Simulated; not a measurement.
**V_O (−1) in a 48-atom cell of ThGeO4 (I4_1/amd)**

Aim: the structure, spin and electronic states of V_O in ThGeO4 (I4_1/amd) with charge −1. The model is a cell of 48 host atoms with 1 O taken out.

Method: plane-wave PAW DFT, PBEsol; relaxation and single points of a defect supercell at fixed charge in a uniform background.

### 1. Starting point

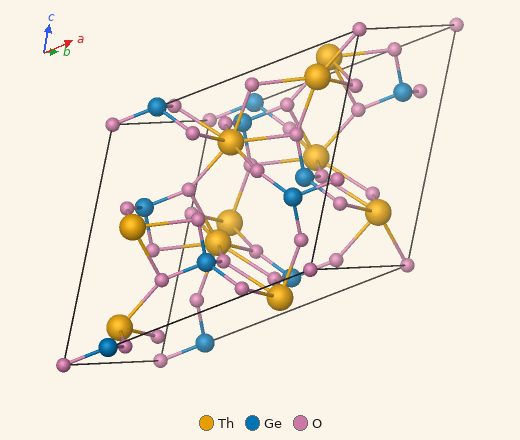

Start, viewed slightly off an axis; thorium orange, germanium blue, oxygen pink. Bonds to atoms that aren't drawn are left out. Some periodic images of atoms are drawn too.

The cell holds 47 atoms: 8 Th, 8 Ge and 31 O. Cell: a = 9.748 Å, b = 9.748 Å, c = 10.235 Å, α = 58.3°, β = 58.3°, γ = 63.3°. It derives from ThGeO4 (space group I4_1/amd). Nearest the centre at fractional (0.319, 0.502, 0.498): Ge15 at 1.76 Å, Th5 at 2.34 Å, Th2 at 2.48 Å, O19 at 2.64 Å, O40 at 2.74 Å, O33 at 2.99 Å, O46 at 2.99 Å, O21 at 3.11 Å. The cell carries charge −1.

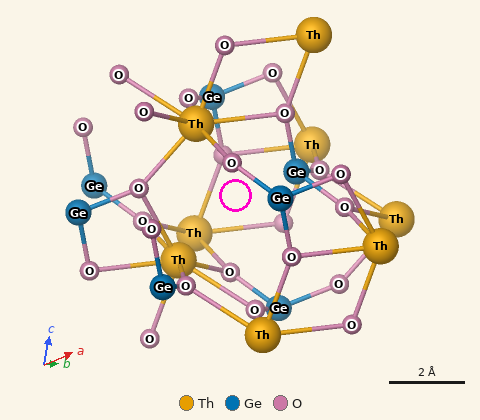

The atoms within 5 Å of the centre. A ring marks the centre wherever it is empty.

Known beforehand: the electronic dielectric constant, (3.93, 3.93, 4.27), and the static one, (14.55, 14.55, 13.71), from a response run on this crystal (DFPT, PBEsol) at that run's own cell.

The cell's shortest repeat is 9.7 Å.

The total moment is held at 1 μB.

### 2. Geometry, PBEsol

Random displacements of about 0.05 Å break the site symmetry at the start, so that the relaxation can reach a distorted minimum if there is one. Forces are taken at the zone centre alone. The cell holds 1 electron more than the neutral one, with a uniform background that keeps it neutral on the whole. The electron count is odd, so at least one spin is unpaired; this run locks the moment at 1 μB.

Contents of qm1_M1.relax/input.yaml:

```yaml
crystal:
  lattice:
    - [0.0, 7.23753662, 6.53044721]
    - [7.23753662, 0.0, 6.53044721]
    - [7.23753662, 7.23753662, 0.0]
  atoms:
    - { symbol: Th, position: [0.0, 0.0, 0.5] }
    - { symbol: Th, position: [0.25, 0.25, 0.75] }
    - { symbol: Th, position: [0.5, 0.5, 0.0] }
    - { symbol: Th, position: [0.75, 0.75, 0.25] }
    - { symbol: Th, position: [0.125, 0.625, 0.375] }
    - { symbol: Th, position: [0.375, 0.875, 0.625] }
    - { symbol: Th, position: [0.625, 0.125, 0.875] }
    - { symbol: Th, position: [0.875, 0.375, 0.125] }
    - { symbol: Ge, position: [0.125, 0.625, 0.875] }
    - { symbol: Ge, position: [0.375, 0.875, 0.125] }
    - { symbol: Ge, position: [0.625, 0.125, 0.375] }
    - { symbol: Ge, position: [0.875, 0.375, 0.625] }
    - { symbol: Ge, position: [0.0, 0.0, 0.0] }
    - { symbol: Ge, position: [0.25, 0.25, 0.25] }
    - { symbol: Ge, position: [0.5, 0.5, 0.5] }
    - { symbol: Ge, position: [0.75, 0.75, 0.75] }
    - { symbol: O, position: [0.00179468, 0.81917169, 0.18082831] }
    - { symbol: O, position: [0.25179468, 0.06917169, 0.43082831] }
    - { symbol: O, position: [0.50179468, 0.31917169, 0.68082831] }
    - { symbol: O, position: [0.75179468, 0.56917169, 0.93082831] }
    - { symbol: O, position: [0.12679468, 0.44417169, 0.87320532] }
    - { symbol: O, position: [0.37679468, 0.69417169, 0.12320532] }
    - { symbol: O, position: [0.62679468, 0.94417169, 0.37320532] }
    - { symbol: O, position: [0.87679468, 0.19417169, 0.62320532] }
    - { symbol: O, position: [0.19417169, 0.87679468, 0.30582831] }
    - { symbol: O, position: [0.44417169, 0.12679468, 0.55582831] }
    - { symbol: O, position: [0.69417169, 0.37679468, 0.80582831] }
    - { symbol: O, position: [0.94417169, 0.62679468, 0.05582831] }
    - { symbol: O, position: [0.06917169, 0.25179468, 0.24820532] }
    - { symbol: O, position: [0.31917169, 0.50179468, 0.49820532] }
    - { symbol: O, position: [0.56917169, 0.75179468, 0.74820532] }
    - { symbol: O, position: [0.81917169, 0.00179468, 0.99820532] }
    - { symbol: O, position: [0.24820532, 0.43082831, 0.25179468] }
    - { symbol: O, position: [0.49820532, 0.68082831, 0.50179468] }
    - { symbol: O, position: [0.74820532, 0.93082831, 0.75179468] }
    - { symbol: O, position: [0.99820532, 0.18082831, 0.00179468] }
    - { symbol: O, position: [0.12320532, 0.80582831, 0.69417169] }
    - { symbol: O, position: [0.37320532, 0.05582831, 0.94417169] }
    - { symbol: O, position: [0.62320532, 0.30582831, 0.19417169] }
    - { symbol: O, position: [0.87320532, 0.55582831, 0.44417169] }
    - { symbol: O, position: [0.05582831, 0.37320532, 0.62679468] }
    - { symbol: O, position: [0.30582831, 0.62320532, 0.87679468] }
    - { symbol: O, position: [0.55582831, 0.87320532, 0.12679468] }
    - { symbol: O, position: [0.80582831, 0.12320532, 0.37679468] }
    - { symbol: O, position: [0.18082831, 0.99820532, 0.81917169] }
    - { symbol: O, position: [0.43082831, 0.24820532, 0.06917169] }
    - { symbol: O, position: [0.68082831, 0.49820532, 0.31917169] }
    - { symbol: O, position: [0.93082831, 0.74820532, 0.56917169] }
  supercell: [1, 1, 1]
  defects: [{ vacancy: 29 }]
total_charge: -1
basis:
  ecutwfc: 420
  xc_grid: 2
hamiltonian:
  xc: pbesol
kpoints:
  mp_grid: { grid: [1, 1, 1] }
magnetization:
  spin_polarized: true
  initial_magnetization: 1
  spin_locking: { lock_magnetization: hard }
scf:
  occupations: { method: fixed }
  max_iter: 60
output:
  forces: true
  charged_corrections:
    epsilon: [3.93, 3.93, 4.27]
    static_epsilon: [14.55, 14.55, 13.71]
relax:
  f_tol: 0.02
  max_steps: 80
  random_displacement: { amplitude: 0.05, seed: 6469 }
checkpoint:
  write: "../qm1_M1.relax.run"
  compress: false
  write_wavefunctions: true
  write_every: 100000
```

Started as:

```
$ dft run input.yaml --threads 4 --pin off --max-ram 7536MiB --backend cpu --events-out ev --progress --plain --runs-dir out
```

Numbers of over 12 decimals in the logs are rounded to 6 here.

What it wrote:

```text
[... repeated set-up lines and file paths are left out, and long positions are rounded to six places ...]
Engine: dft, aarch64-unknown-linux-gnu
Pseudopotentials: kind: paw
Pseudopotential: Th, paw, valence charge 12, recommended cutoff 420 eV (normal), Th.paw
Pseudopotential: Ge, paw, valence charge 14, recommended cutoff 420 eV (normal), Ge.paw
Pseudopotential: O, paw, valence charge 6, recommended cutoff 420 eV (normal), O.paw
Functional definition: PBEsol
  exchange = pbesol_x
  correlation = pbesol_c
Crystal: 47 atoms, lattice volume = 684.155 Å³
Basis set: ecut = 420 eV, 13357 PW (Γ), exchange–correlation on 144×144×144 points (8 copies of the dense FFT grid, shifted against one another)
Bands: 245, of which v1, the nominal top of the filled ones, is band 198 counted from 1 (197 counted from 0)
Symmetry: 1 space group operations
k-points: 1
Non-local potential: Th, projectors of the file, l = 0: 3, l = 1: 2, l = 2: 2, l = 3: 3
Non-local potential: Ge, projectors of the file, l = 0: 2, l = 1: 2, l = 2: 3, l = 3: 1
Non-local potential: O, projectors of the file, l = 0: 2, l = 1: 2, l = 2: 1
PAW form: soft (Blöchl's): semilocal exchange-correlation on the pseudo side does not see the compensation charge
PAW frozen core: Th, regenerated for the run's functional, and the local potential with it (the file was generated under x = pbe(κ = 0.804, μ = 0.219515), c = pbe(β = 0.066725))
PAW frozen core: Ge, regenerated for the run's functional, and the local potential with it (the file was generated under x = pbe(κ = 0.804, μ = 0.219515), c = pbe(β = 0.066725))
PAW frozen core: O, regenerated for the run's functional, and the local potential with it (the file was generated under x = pbe(κ = 0.804, μ = 0.219515), c = pbe(β = 0.066725))
PAW one-centre angular grid: Th, 590 points (default); XC on 64 Gauss nodes
PAW one-centre angular grid: Ge, 590 points (default); XC on 64 Gauss nodes
PAW one-centre angular grid: O, 110 points (default); XC on 64 Gauss nodes
Initial density: superposition of atomic densities (chi_scale 0.1, normalization cell, long waves kept (reshape's long-wave potential 0.12 eV rms))
Starting moments: Σ|m| = 1 μB on 47 of 47 sites
Initial wavefunctions: pseudopotential atomic-orbital guess
Functional: x = pbesol(κ = 0.804, μ = 0.123457), c = pbesol(β = 0.046)
SCF iter   1: F=—  HF=-155912.927743 eV  |F-HF|=—  |Δ(HF+E_count)|=         —  Δρ=3.31e-2 (↑3.31e-2 ↓3.02e-2)  dr2=4.64e1  dr2_m=2.69e-1  M=1.000 μB ∫|m|=1.085 μB  β_m=0.30  ethr=3.10e-3  ⟨swp⟩=3.0  Hψ=1584  notcnv=0  defer=72
preconditioner: auto → Resta (q_TF=auto, 2.490 Å⁻¹)  ε∞=4.5  [insulator: Δε(μ)=0.227 eV  Ē_g=14.747 eV  n_scr=172 (ndim 8)  ℏωp=27.6 eV  f_vac=0.000  ε∞_Penn≈4.5]
spin=Collinear: Resta preconditioning applied to the charge; magnetization (m = ρ↑ − ρ↓) channel mixes plain (no charge-response kernel on spin).
SCF iter   2: F=—  HF=-155906.286329 eV  |F-HF|=—  |Δ(HF+E_count)|=    6.64e0  Δρ=2.16e-2 (↑2.07e-2 ↓2.16e-2)  dr2=1.79e1  dr2_m=2.36e-2  M=1.000 μB ∫|m|=1.034 μB  β_m=0.50  ethr=3.10e-3  ⟨swp⟩=3.0  Hψ=757  notcnv=0  defer=80
SCF iter   3: F=—  HF=-155902.659900 eV  |F-HF|=—  |Δ(HF+E_count)|=    3.63e0  Δρ=1.40e-2 (↑1.40e-2 ↓8.91e-3)  dr2=5.30e0  dr2_m=1.47e-1  M=1.000 μB ∫|m|=1.072 μB  β_m=0.47  ethr=3.10e-3  ⟨swp⟩=3.5  Hψ=962  notcnv=0  defer=83
SCF iter   4: F=—  HF=-155902.225857 eV  |F-HF|=—  |Δ(HF+E_count)|=   4.34e-1  Δρ=4.33e-3 (↑4.33e-3 ↓3.58e-3)  dr2=4.18e-1  dr2_m=1.27e-2  M=1.000 μB ∫|m|=1.073 μB  β_m=0.62  ethr=1.34e-3  ⟨swp⟩=6.5  Hψ=1255  notcnv=0  defer=87
SCF iter   5: F=—  HF=-155902.223788 eV  |F-HF|=—  |Δ(HF+E_count)|=   2.07e-3  Δρ=1.55e-3 (↑1.55e-3 ↓1.42e-3)  dr2=8.30e-2  dr2_m=8.81e-4  M=1.000 μB ∫|m|=1.084 μB  β_m=0.68  ethr=1.06e-4  ⟨swp⟩=3.5  Hψ=697  notcnv=0  defer=91
SCF iter   6: F=—  HF=-155902.237306 eV  |F-HF|=—  |Δ(HF+E_count)|=   1.35e-2  Δρ=8.23e-4 (↑8.23e-4 ↓6.82e-4)  dr2=1.51e-2  dr2_m=2.94e-4  M=1.000 μB ∫|m|=1.092 μB  β_m=0.67  ethr=2.10e-5  ⟨swp⟩=4.0  Hψ=665  notcnv=0  defer=91
SCF iter   7: F=—  HF=-155902.239484 eV  |F-HF|=—  |Δ(HF+E_count)|=   2.18e-3  Δρ=4.36e-4 (↑4.36e-4 ↓3.63e-4)  dr2=3.78e-3  dr2_m=1.19e-4  M=1.000 μB ∫|m|=1.093 μB  β_m=0.77  ethr=3.83e-6  ⟨swp⟩=3.0  Hψ=790  notcnv=0  defer=91
SCF iter   8: F=—  HF=-155902.242464 eV  |F-HF|=—  |Δ(HF+E_count)|=   2.98e-3  Δρ=9.24e-5 (↑9.24e-5 ↓8.80e-5)  dr2=1.96e-4  dr2_m=3.12e-6  M=1.000 μB ∫|m|=1.094 μB  β_m=0.82  ethr=9.56e-7  ⟨swp⟩=2.5  Hψ=748  notcnv=0  defer=91
SCF iter   9: F=—  HF=-155902.242623 eV  |F-HF|=—  |Δ(HF+E_count)|=   1.59e-4  Δρ=6.68e-5 (↑6.68e-5 ↓6.34e-5)  dr2=9.63e-5  dr2_m=2.34e-7  M=1.000 μB ∫|m|=1.094 μB  β_m=0.70  ethr=4.97e-8  ⟨swp⟩=2.5  Hψ=801  notcnv=0  defer=91
SCF iter  10: F=—  HF=-155902.242613 eV  |F-HF|=—  |Δ(HF+E_count)|=   9.26e-6  Δρ=1.56e-5 (↑1.56e-5 ↓1.36e-5)  dr2=6.19e-6  dr2_m=1.14e-7  M=1.000 μB ∫|m|=1.094 μB  β_m=0.84  ethr=2.53e-9  ⟨swp⟩=3.0  Hψ=1687  notcnv=0
SCF iter  11: F=-155902.242617 eV  HF=-155902.242619 eV  |F-HF|=1.59e-6  |Δ(HF+E_count)|=   5.32e-6  Δρ=8.91e-6 (↑8.91e-6 ↓7.91e-6)  dr2=1.75e-6  dr2_m=3.02e-8  M=1.000 μB ∫|m|=1.094 μB  ethr=1.57e-9  ⟨swp⟩=3.5  Hψ=1273  notcnv=0
SCF 1 converged in 11 iterations: F = -155902.242617 eV  dr2 = 1.75e-6
  greatest PAW one-centre occupation: 0.999 electrons in one spin orbital (limit 2), on the Ge atom at site 9 (counted from 0), in its partial waves of l = 2
relax step   1: F+E_penalty+E_count = -155902.24261701 eV  Δ(F+E_penalty+E_count) = +0.000e0 eV  max|allowed force component| = 3.462e0 eV/Å  Δτ_max = 0.0000 Å  (11 SCF iters, dr2 threshold 1.00e-5 eV, accepted)
[... the SCF cycles and remarks between the steps are left out from here to the last step ...]
relax step   2: F+E_penalty+E_count = -155903.79570841 eV  Δ(F+E_penalty+E_count) = -1.553e0 eV  max|allowed force component| = 1.828e0 eV/Å  Δτ_max = 0.1947 Å  (6 SCF iters, dr2 threshold 1.00e-4 eV, accepted)
relax step   3: F+E_penalty+E_count = -155904.18553501 eV  Δ(F+E_penalty+E_count) = -3.898e-1 eV  max|allowed force component| = 5.501e-1 eV/Å  Δτ_max = 0.2000 Å  (6 SCF iters, dr2 threshold 1.00e-4 eV, accepted)
relax step   4: F+E_penalty+E_count = -155904.21445202 eV  Δ(F+E_penalty+E_count) = -2.892e-2 eV  max|allowed force component| = 8.170e-1 eV/Å  Δτ_max = 0.2000 Å  (7 SCF iters, dr2 threshold 2.74e-5 eV, accepted)
relax step   5: F+E_penalty+E_count = -155904.38910958 eV  Δ(F+E_penalty+E_count) = -1.747e-1 eV  max|allowed force component| = 8.452e-2 eV/Å  Δτ_max = 0.0688 Å  (6 SCF iters, dr2 threshold 6.05e-5 eV, accepted)
relax step   6: F+E_penalty+E_count = -155904.39243829 eV  Δ(F+E_penalty+E_count) = -3.329e-3 eV  max|allowed force component| = 2.372e-2 eV/Å  Δτ_max = 0.0136 Å  (6 SCF iters, dr2 threshold 4.46e-7 eV, accepted)
SCF iter   1: F=—  HF=-155904.391615 eV  |F-HF|=—  |Δ(HF+E_count)|=         —  Δρ=1.34e-4 (↑1.28e-4 ↓1.34e-4)  dr2=1.74e-4  dr2_m=4.14e-7  M=1.000 μB ∫|m|=1.096 μB  β_m=0.30  ethr=4.84e-7  ⟨swp⟩=4.0  Hψ=987  notcnv=0  defer=91
SCF iter   2: F=—  HF=-155904.391608 eV  |F-HF|=—  |Δ(HF+E_count)|=   7.03e-6  Δρ=9.29e-5 (↑8.85e-5 ↓9.29e-5)  dr2=8.31e-5  dr2_m=2.22e-7  M=1.000 μB ∫|m|=1.096 μB  β_m=0.61  ethr=4.41e-8  ⟨swp⟩=1.5  Hψ=529  notcnv=0  defer=91
SCF iter   3: F=—  HF=-155904.392624 eV  |F-HF|=—  |Δ(HF+E_count)|=   1.02e-3  Δρ=2.00e-5 (↑1.97e-5 ↓2.00e-5)  dr2=8.67e-6  dr2_m=5.17e-9  M=1.000 μB ∫|m|=1.096 μB  β_m=0.57  ethr=2.10e-8  ⟨swp⟩=2.0  Hψ=775  notcnv=0  defer=84
SCF iter   4: F=—  HF=-155904.392623 eV  |F-HF|=—  |Δ(HF+E_count)|=   1.09e-6  Δρ=5.26e-6 (↑5.19e-6 ↓5.26e-6)  dr2=7.61e-7  dr2_m=6.57e-10  M=1.000 μB ∫|m|=1.096 μB  β_m=0.71  ethr=2.20e-9  ⟨swp⟩=2.0  Hψ=671  notcnv=0  defer=84
SCF iter   5: F=-155904.392623 eV  HF=-155904.392623 eV  |F-HF|=6.64e-9  |Δ(HF+E_count)|=   1.06e-7  Δρ=1.75e-6 (↑1.74e-6 ↓1.75e-6)  dr2=7.66e-8  dr2_m=6.39e-11  M=1.000 μB ∫|m|=1.096 μB  ethr=2.53e-11  ⟨swp⟩=2.5  Hψ=1761  notcnv=0
SCF 7 converged in 5 iterations: F = -155904.392623 eV  dr2 = 7.66e-8
relax step   7: F+E_penalty+E_count = -155904.39262272 eV  Δ(F+E_penalty+E_count) = -1.844e-4 eV  max|allowed force component| = 6.717e-3 eV/Å  Δτ_max = 0.0031 Å  (5 SCF iters, accepted)
NSCF: frozen V_eff on 1 k-points
the band table was solved once a step of the walk had ended and its energy, with any forces and stress, was formed, with the checks that follow a solve (2290 applications of the Hamiltonian). They found nothing against the state; [...]
SCF converged after 5 iterations
Magnetization: 1.0000 μB (198.0000 up, 197.0000 down)
Absolute magnetization: 1.0705 μB (∫|ρ↑−ρ↓|, with the PAW one-centre terms)
Spin contamination: 0.0002 ħ² per cell (⟨S²⟩ above its minimum at these occupations)
Per-site moments (μB) at R_I (Å): [(0.012902, 0.965716), (0.00939698, 0.939278), (0.012897, 0.965667), [... 44 left out ...]
Free energy (F): -155904.392623 eV
Harris-Foulkes:  -155904.392623 eV  (|F-HF|=6.64e-9)
Internal energy: -155904.392623 eV  (E = F + TS)
E sigma→0 (E₀):  -155904.392623 eV
Fermi energy:    11.488741 (↑ 11.488741, ↓ 8.489392) eV
--- Per-component energies (eV) ---
  E_band       = -1567.042278
  E_kinetic    = 8159.410646
  E_local      = -36306.943584  (includes V_loc(G=0)·N_el)
  E_nonlocal   = 6179.169736
  E_hartree    = 14657.689392
  E_xc         = -5964.339996
  E_vxc        = -4861.336836  (∫ρ·V_xc dr)
  E_paw        = -115581.971914  (= ΣΔE_a)
  E_vpaw       = -4052.801030  (= ΣTr[D̂ρ^β])
  E_aug_tail   = 0.076289  (compensation charges beyond the density's cutoff)
  E_ewald      = -27057.019235
  E_core_change = 9.536044  (= ΣΔE_core)
  E_smearing   = -0.000000  (= −TS)
  E_closure    = 0.000000  (closes the sum)
  E_deformation_potential = -17.102014  (in the stress; not in F)
  Σ components = -155904.392623   (vs F -155904.392623, Δ=0.00e0)
--- Forces (eV/Å), atoms counted from 1 ---
  atom   1  Th     0.00129014    -0.00138768     0.00018820
  atom   2  Th    -0.00027292    -0.00137099    -0.00518000
  [... 2 atoms left out ...]
  atom   5  Th    -0.00082340    -0.00066544    -0.00175365
  [... 9 atoms left out ...]
  atom  15  Ge     0.00174146     0.00575063    -0.00671910
  [... 3 atoms left out ...]
  atom  19  O      0.00179022    -0.00598135     0.00511010
  [... 1 atom left out ...]
  atom  21  O     -0.00056101    -0.00006903     0.00200632
  [... 3 atoms left out ...]
  atom  25  O     -0.00179087     0.00065286    -0.00081243
  atom  26  O     -0.00069283     0.00009727    -0.00019842
  [... 6 atoms left out ...]
  atom  33  O      0.00275481    -0.00000855     0.00240710
  [... 6 atoms left out ...]
  atom  40  O      0.00007176     0.00043971     0.00248355
  [... 5 atoms left out ...]
  atom  46  O     -0.00149552     0.00051580     0.00146454
  [... 1 atom left out ...]
  max |Σ_I F_I| component: 8.56e-5 eV/Å
--- Charged-cell corrections in eV (Makov–Payne, q = -1.000 e, ε = [14.550, 14.550, 13.710]) ---
  F (periodic)     = -155904.392623  (uncorrected; the corrections below are reported, never added to it)
  E_corr1          = +0.165438  (monopole, q²α_M/2ε̄L, of the cell on which ε is isotropic)
  F Makov-Payne    = -155904.227185  (F + E_corr1; no measured alignment; for a localised charge, not one spread in a band: unchecked)
  no potential alignment in this run, which stands beside a crystal: run the host's input off dft write-host-input, and read the two finished runs by dft place-levels (neither reads a slab, a wire or a sheet, whose cell leaves a vacuum)
--- Band table (eV) ---
  k-point 0 ↑: bands = ["-28.9744", "-28.7979", "-28.7774", "-28.7701", [... 237 left out ...] "13.7151", "13.7590", "13.7643", "13.7712"]
  k-point 0 ↓: bands = ["-28.9621", "-28.7884", "-28.7664", "-28.7590", [... 237 left out ...] "13.7345", "13.7693", "13.7773", "13.7914"]
--- Relaxed structure (7 steps of the walk, 7 accepted, 0 SCFs on fresh bases) ---
  F+E_penalty+E_count = -155904.39262272 eV   max|allowed force component| = 6.717e-3 eV/Å
  atoms:
    - { symbol: Th, position: [0.000775, 0.001721, 0.499505] }
    - { symbol: Th, position: [0.253885, 0.242315, 0.757389] }
    [... 2 atoms left out ...]
    - { symbol: Th, position: [0.121006, 0.632299, 0.367425] }
    [... 9 atoms left out ...]
    - { symbol: Ge, position: [0.470279, 0.510986, 0.488654] }
    [... 3 atoms left out ...]
    - { symbol: O, position: [0.498058, 0.321971, 0.677631] }
    [... 1 atom left out ...]
    - { symbol: O, position: [0.125793, 0.446660, 0.867883] }
    [... 3 atoms left out ...]
    - { symbol: O, position: [0.196599, 0.871875, 0.309074] }
    - { symbol: O, position: [0.440621, 0.131864, 0.553031] }
    [... 6 atoms left out ...]
    - { symbol: O, position: [0.497692, 0.679900, 0.501522] }
    [... 6 atoms left out ...]
    - { symbol: O, position: [0.070567, 0.381996, 0.617714] }
    [... 5 atoms left out ...]
    - { symbol: O, position: [0.679461, 0.498186, 0.319753] }
    [... 1 atom left out ...]
```

It took 58 s on 4 threads of Arm Neoverse V1, shared host; peak memory 1.4 GiB; 3.8 min of CPU time.

Relaxation path:

```csv
step,energy less that of the first step (eV),largest force component (eV/Å)
1,0.0000,3.4618
2,-1.5531,1.8280
3,-1.9429,0.5501
4,-1.9718,0.8170
5,-2.1465,0.0845
6,-2.1498,0.0237
7,-2.1500,0.0067
```

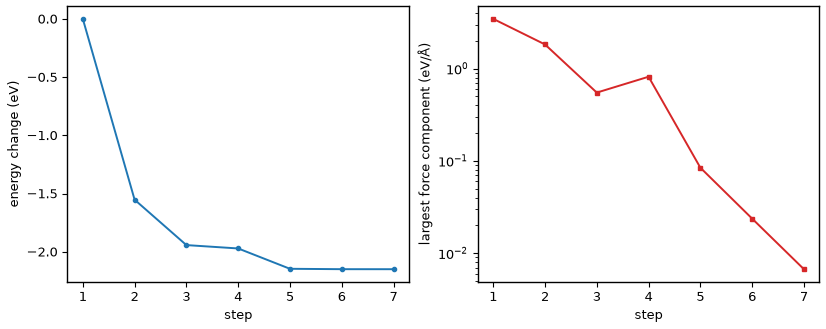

Energy and largest force along the relaxation.

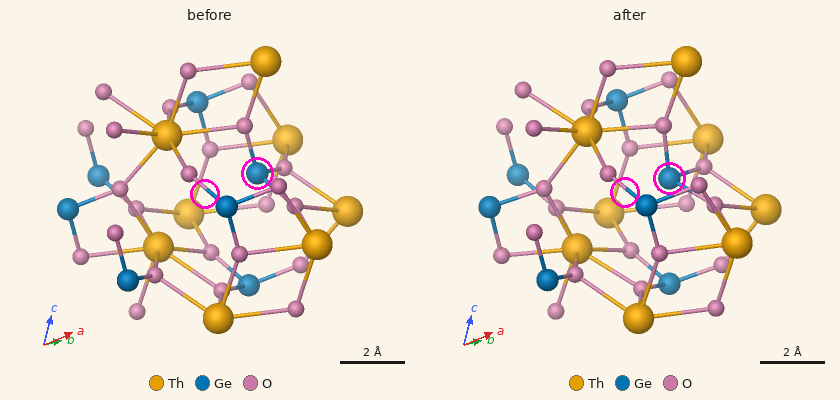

Before and after: the atoms that start within 5 Å of the centre. Ge15, which moves most, is ringed if it is among them. A ring with no atom in it marks the empty centre.

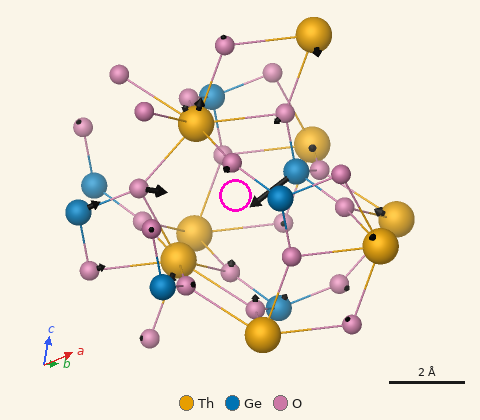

Displacements in the relaxation from the typed sites near the centre, exaggerated, the mean shift taken out; the longest in the cell stands for 0.32 Å. A ring marks the centre wherever it is empty.

The atoms that moved most (Å, from the sites as typed, ahead of the random displacement, the mean shift of all atoms taken out):

```csv
atom,dx,dy,dz,length
Ge15,0.000,-0.294,-0.130,0.321
O40,0.000,0.044,0.146,0.153
Ge12,0.000,0.074,0.055,0.093
Th2,0.000,0.085,-0.032,0.091
Th5,0.000,-0.080,0.014,0.082
Th4,0.000,-0.002,-0.082,0.082
Th7,0.000,-0.052,0.047,0.070
O24,0.004,0.055,0.030,0.063
```

The largest force component ends at 0.0067 eV/Å, within the tolerance of 0.02 eV/Å. The energy fell by 2.15 eV, counted from the randomly displaced start.

Neighbours of the ideal centre at the end:

```csv
atom,distance (Å)
Ge15,1.465
Th5,2.421
Th2,2.543
O40,2.581
O19,2.593
O33,2.980
O46,2.982
O25,3.069
O22,3.070
O21,3.073
O26,3.076
```

[end of part 1 of 2]

[Logs are printed without paths, hosts, clocks, repeated set-up lines and the standing remarks that a program may print on its own settings, such as how far it seeks lower states.]

[Hosts, paths, dates, database ids (printed as entryN), source tags and the programs' standing remarks are cut or masked in the printed files.]

[A defect's name tells the site on which it was built; relaxed atoms can leave that site.]

[For some hosts the program warned that the k-mesh of the response run may be too coarse for force constants and the static dielectric constant; such warnings are not shown here.]
